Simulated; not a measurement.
# NaSe+ (triplet): from Hartree-Fock to the top rungs, cc-pVTZ

Aim: climb from Hartree-Fock through coupled cluster for NaSe+ (triplet) at one geometry and basis, and see what each rung misses.

The runs use an electronic-structure code, Gaussian basis; cc-pVTZ, core rule «outside noble gas», up to 19 orbitals frozen.

Plan: UHF; CCSD(T) on ROHF; CCSD(T) on UHF; BCCD(T) on ROHF; CISD as a restricted active space (open shells left free, so some higher excitations enter); CCSDT(Q) on ROHF; CCSDT(Q) on UHF.

21 further runs of the same task are left out: 10 for a known fault of the program, 5 that didn't finish, 6 set aside as unsound or not needed. Runs told in other sessions of the task aren't counted.

### 1 The geometry

The geometry is a PBE0/def2-TZVP stationary point (not a proven minimum) of the parent state, kept for this charge and spin. No spin-orbit coupling is included. The filled d shell of Se may be among the frozen orbitals whatever the setting's name suggests.

2 atoms, charge 1, spin multiplicity 3.

Atoms are counted from 1 here; the program's logs count them from 0.

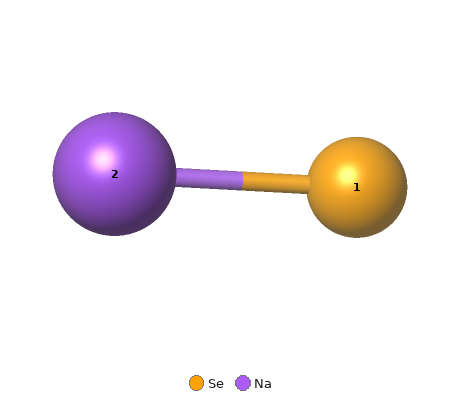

The structure; selenium orange, sodium purple; atoms are numbered from 1 in the order of the file.

In the tables R marks a restricted open-shell determinant and U an unrestricted one; energies count from the table's Hartree-Fock row.

### 2 UHF

Contents of in.yaml:

```yaml
crystal:
  periodic: [false, false, false]
  atoms:
    - {symbol: Se, position_ang: [0.000000, 0.000000, 0.000000]}
    - {symbol: Na, position_ang: [0.000000, 0.000000, 2.604000]}
basis:
  gaussian: {orbitals: cc-pVTZ}
total_charge: 1
magnetization: {spin_polarized: true, initial_magnetization: 2}
hamiltonian: {xc: hf}
output: {orbitals: {seedname: orbitals}}
```

Command:

```
dft run in.yaml --threads 1 --pin off --events-out ev --progress --plain --max-ram 2393MiB
```

Log:

```text
Functional definition: HF
  name "HF"
  cite "Fock, Z. Phys. 61, 126 (1930) doi:10.1007/BF01340294"
  parent pbe
  exchange = exact_x
  correlation = 0
471 factors; integrals over basis functions are off by at most 1.0e-3 eV
mean field evaluation 1: about -69703.0349 eV, gradient 1.1e1 eV
mean field evaluation 2: about -69703.0605 eV, gradient 1.1e1 eV
mean field evaluation 4: about -69703.5912 eV, gradient 9.1e-1 eV
mean field evaluation 8: about -69703.6028 eV, gradient 1.8e-4 eV
mean field evaluation 16: about -69703.1556 eV, gradient 4.7e0 eV
mean field evaluation 32: about -69703.1549 eV, gradient 4.8e0 eV
mean field evaluation 64: about -69703.5660 eV, gradient 2.6e-1 eV
mean field -69703.60282397 eV, -2561.5601569821 hartree, gradient 1.7e-5 eV, S^2 2.011123; 3 other end points of the search recorded, 0 dependent functions left out
reference -69703.60282397 eV, -2561.5601569821 hartree; 23, 21 occupied and 54, 56 virtual orbitals, 471 factors
Total energy: -69703.60282397 eV, -2561.5601569821 hartree
```

Wall time 2.3 s (1 thread of AMD EPYC 7B13, shared host).

From the report: ⟨S²⟩ of the determinant 2.011 (pure triplet: 2.00).

### 3 CCSD(T) on ROHF

Contents of in.yaml:

```yaml
crystal:
  periodic: [false, false, false]
  atoms:
    - {symbol: Se, position_ang: [0.000000, 0.000000, 0.000000]}
    - {symbol: Na, position_ang: [0.000000, 0.000000, 2.604000]}
basis:
  gaussian: {orbitals: cc-pVTZ}
total_charge: 1
magnetization: {spin_polarized: false, initial_magnetization: 2}
correlation: {method: ccsd_t, electrons: outside_noble_gas}
```

The command is unchanged.

Log:

```text
Functional definition: HF
  name "HF"
  cite "Fock, Z. Phys. 61, 126 (1930) doi:10.1007/BF01340294"
  parent pbe
  exchange = exact_x
  correlation = 0
471 factors; integrals over basis functions are off by at most 1.0e-3 eV
mean field evaluation 1: about -69703.0805 eV, gradient 1.3e1 eV
mean field evaluation 2: about -69703.1052 eV, gradient 1.3e1 eV
mean field evaluation 4: about -69703.4560 eV, gradient 5.3e-1 eV
mean field evaluation 8: about -69703.4585 eV, gradient 7.8e-5 eV
mean field evaluation 16: about -69703.4246 eV, gradient 5.1e-1 eV
mean field evaluation 32: about -69702.9265 eV, gradient 1.4e-1 eV
mean field evaluation 64: about -69703.3530 eV, gradient 1.1e0 eV
mean field evaluation 96: about -69703.0342 eV, gradient 1.7e0 eV
mean field evaluation 128: about -69702.9271 eV, gradient 2.4e-4 eV
mean field evaluation 160: about -69703.4584 eV, gradient 9.9e-2 eV
mean field -69703.45847287 eV, -2561.5548521770 hartree, gradient 1.9e-6 eV, S^2 2.000000; 10 other end points of the search recorded, 0 dependent functions left out
mean field evaluation 192: about -69702.0103 eV, gradient 8.7e0 eV
mean field evaluation 224: about -69703.6027 eV, gradient 9.8e-2 eV
determinant -69703.45847287 eV, -2561.5548521770 hartree, with singles and doubles -69706.82883384 eV, -2561.6787106579 hartree
determinant -69702.92714186 eV, -2561.5353261225 hartree, with singles and doubles -69706.31875266 eV, -2561.6599655206 hartree
determinant -69703.45847287 eV, -2561.5548521770 hartree, with singles and doubles -69706.81935856 eV, -2561.6783624480 hartree
determinant -69702.92714186 eV, -2561.5353261225 hartree, with singles and doubles -69706.31104634 eV, -2561.6596823184 hartree
19 core orbitals not correlated: weight in the atoms' cores, before any rotation towards them, 1.000 or more for the frozen orbitals, at most 0.000 for the correlated occupied ones
reference -69703.45847287 eV, -2561.5548521770 hartree; 4, 2 occupied and 54, 56 virtual orbitals, 471 factors
second order -2.78830222 eV of doubles, -0.08625665 eV of singles
cycle   1  -3.36088570 eV  change   -8.7e-9 eV  update   3.4e-6
perturbative correction -0.10491903 eV, -0.0038557031 hartree
Total energy: -69706.92427760 eV, -2561.6822181514 hartree
```

Run time: 9.5 s. Hardware: 1 thread of AMD EPYC 7B13, shared host.

From the report: correlation -3.4658 eV; T1 0.015; largest double amplitude 0.04.

### 4 CCSD(T) on UHF

in.yaml, as its differences from that of step 3:

```diff
@@ -8,3 +8,3 @@
 total_charge: 1
-magnetization: {spin_polarized: false, initial_magnetization: 2}
+magnetization: {spin_polarized: true, initial_magnetization: 2}
 correlation: {method: ccsd_t, electrons: outside_noble_gas}
```

Same command.

Log:

```text
Functional definition: HF
  name "HF"
  cite "Fock, Z. Phys. 61, 126 (1930) doi:10.1007/BF01340294"
  parent pbe
  exchange = exact_x
  correlation = 0
471 factors; integrals over basis functions are off by at most 1.0e-3 eV
mean field evaluation 1: about -69703.0349 eV, gradient 1.1e1 eV
mean field evaluation 2: about -69703.0605 eV, gradient 1.1e1 eV
mean field evaluation 4: about -69703.5912 eV, gradient 9.1e-1 eV
mean field evaluation 8: about -69703.6028 eV, gradient 1.8e-4 eV
mean field evaluation 16: about -69703.5586 eV, gradient 8.9e-1 eV
mean field evaluation 32: about -69702.0102 eV, gradient 8.7e0 eV
mean field evaluation 64: about -69703.4441 eV, gradient 7.6e-1 eV
mean field evaluation 96: about -69703.4099 eV, gradient 1.8e0 eV
mean field evaluation 128: about -69703.0614 eV, gradient 5.6e-1 eV
mean field evaluation 160: about -69703.0674 eV, gradient 1.1e-2 eV
mean field evaluation 192: about -69703.0674 eV, gradient 7.8e-3 eV
mean field -69703.60282397 eV, -2561.5601569821 hartree, gradient 5.1e-6 eV, S^2 2.011123; 10 other end points of the search recorded, 0 dependent functions left out
determinant -69703.60282397 eV, -2561.5601569821 hartree, with singles and doubles -69706.83752371 eV, -2561.6790300049 hartree
determinant -69703.06742127 eV, -2561.5404812956 hartree, with singles and doubles -69706.32769673 eV, -2561.6602942088 hartree
determinant -69703.60282397 eV, -2561.5601569821 hartree, with singles and doubles -69706.83247299 eV, -2561.6788443943 hartree
determinant -69703.06742127 eV, -2561.5404812956 hartree, with singles and doubles -69706.32410275 eV, -2561.6601621324 hartree
19 core orbitals not correlated: weight in the atoms' cores, before any rotation towards them, 1.000 or more for the frozen orbitals, at most 0.000 for the correlated occupied ones
reference -69703.60282397 eV, -2561.5601569821 hartree; 4, 2 occupied and 54, 56 virtual orbitals, 471 factors
second order -2.70948610 eV of doubles, -0.00000000 eV of singles
cycle   1  -3.22964959 eV  change   -5.8e-7 eV  update   3.7e-6
perturbative correction -0.10060202 eV, -0.0036970560 hartree
Total energy: -69706.93307558 eV, -2561.6825414715 hartree
```

Wall time 9 s (1 thread of AMD EPYC 7B13, shared host).

From the report: ⟨S²⟩ of the determinant 2.011 (pure triplet: 2.00); correlation -3.3303 eV; T1 0.009; largest double amplitude 0.04.

### 5 BCCD(T) on ROHF

in.yaml, as its differences from that of step 4:

```diff
@@ -8,3 +8,3 @@
 total_charge: 1
-magnetization: {spin_polarized: true, initial_magnetization: 2}
-correlation: {method: ccsd_t, electrons: outside_noble_gas}
+magnetization: {spin_polarized: false, initial_magnetization: 2}
+correlation: {method: bccd_t, electrons: outside_noble_gas}
```

The command is unchanged.

Log:

```text
Functional definition: HF
  name "HF"
  cite "Fock, Z. Phys. 61, 126 (1930) doi:10.1007/BF01340294"
  parent pbe
  exchange = exact_x
  correlation = 0
471 factors; integrals over basis functions are off by at most 1.0e-3 eV
mean field evaluation 1: about -69703.0805 eV, gradient 1.3e1 eV
mean field evaluation 2: about -69703.1052 eV, gradient 1.3e1 eV
mean field evaluation 4: about -69703.4560 eV, gradient 5.3e-1 eV
mean field evaluation 8: about -69703.4585 eV, gradient 7.8e-5 eV
mean field evaluation 16: about -69703.4246 eV, gradient 5.1e-1 eV
mean field evaluation 32: about -69702.9265 eV, gradient 1.4e-1 eV
mean field evaluation 64: about -69703.3530 eV, gradient 1.1e0 eV
mean field evaluation 96: about -69703.0342 eV, gradient 1.7e0 eV
mean field evaluation 128: about -69702.9271 eV, gradient 2.4e-4 eV
mean field evaluation 160: about -69703.4584 eV, gradient 9.9e-2 eV
mean field -69703.45847287 eV, -2561.5548521770 hartree, gradient 1.9e-6 eV, S^2 2.000000; 10 other end points of the search recorded, 0 dependent functions left out
mean field evaluation 192: about -69702.0103 eV, gradient 8.7e0 eV
mean field evaluation 224: about -69703.6027 eV, gradient 9.8e-2 eV
determinant -69703.45847287 eV, -2561.5548521770 hartree, with singles and doubles -69706.82883384 eV, -2561.6787106579 hartree
determinant -69702.92714186 eV, -2561.5353261225 hartree, with singles and doubles -69706.31875266 eV, -2561.6599655206 hartree
determinant -69703.45847287 eV, -2561.5548521770 hartree, with singles and doubles -69706.81935856 eV, -2561.6783624480 hartree
determinant -69702.92714186 eV, -2561.5353261225 hartree, with singles and doubles -69706.31104634 eV, -2561.6596823184 hartree
19 core orbitals not correlated: weight in the atoms' cores, before any rotation towards them, 1.000 or more for the frozen orbitals, at most 0.000 for the correlated occupied ones
reference -69703.45847287 eV, -2561.5548521770 hartree; 4, 2 occupied and 54, 56 virtual orbitals, 471 factors
second order -2.78830222 eV of doubles, -0.08625665 eV of singles
cycle   1  -3.36348672 eV  change   -2.6e-3 eV  update   9.3e-4
cycle   2  -3.36303980 eV  change    4.5e-4 eV  update   2.9e-4
cycle   3  -3.36291431 eV  change    1.3e-4 eV  update   9.3e-5
cycle   4  -3.36289446 eV  change    2.0e-5 eV  update   2.6e-5
cycle   5  -3.36288995 eV  change    4.5e-6 eV  update   1.1e-5
cycle   6  -3.36289096 eV  change   -1.0e-6 eV  update   4.3e-6
perturbative correction -0.10288659 eV, -0.0037810123 hartree
Total energy: -69706.92425042 eV, -2561.6822171528 hartree
```

It took 10 s on 1 thread of AMD EPYC 7B13, shared host.

From the report: correlation -3.4658 eV; largest double amplitude 0.04.

(Continued in part 2 of 2.)
